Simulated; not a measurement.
# Thermal expansion of K

K, cubic, space group Im3̄m (No. 229); a = 5.044 Å. Computed with LDA phonons from the program in the quasi-harmonic approximation.

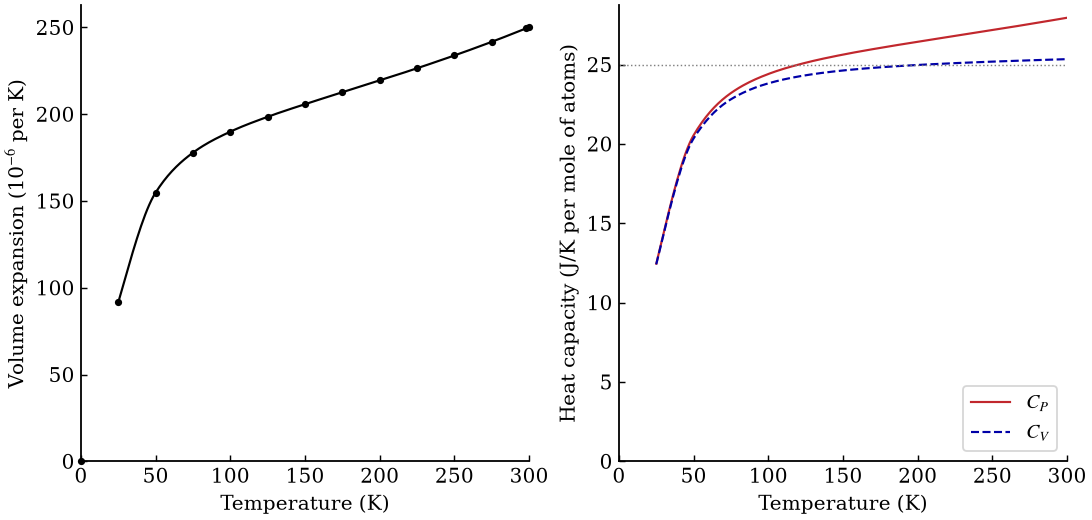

At 300 K the volume grows by 250.2 × 10⁻⁶ per kelvin, which is 83.4 × 10⁻⁶ for a length. At 300 K the heat capacity at constant pressure exceeds that at constant volume by 2.6 J/K per mole of atoms. The quasi-harmonic approximation behind this lets the phonons depend on the volume and on nothing else, which fails near melting.

Cost of the run (DFPT phonons and thermal expansion, LDA, K, 1 atom, k-mesh 12×12×12, cutoff 487.2 eV, q-mesh 4×4×4): 8.3 min of wall time on 4 threads of Intel Xeon Platinum 8488C (Sapphire Rapids), shared host.
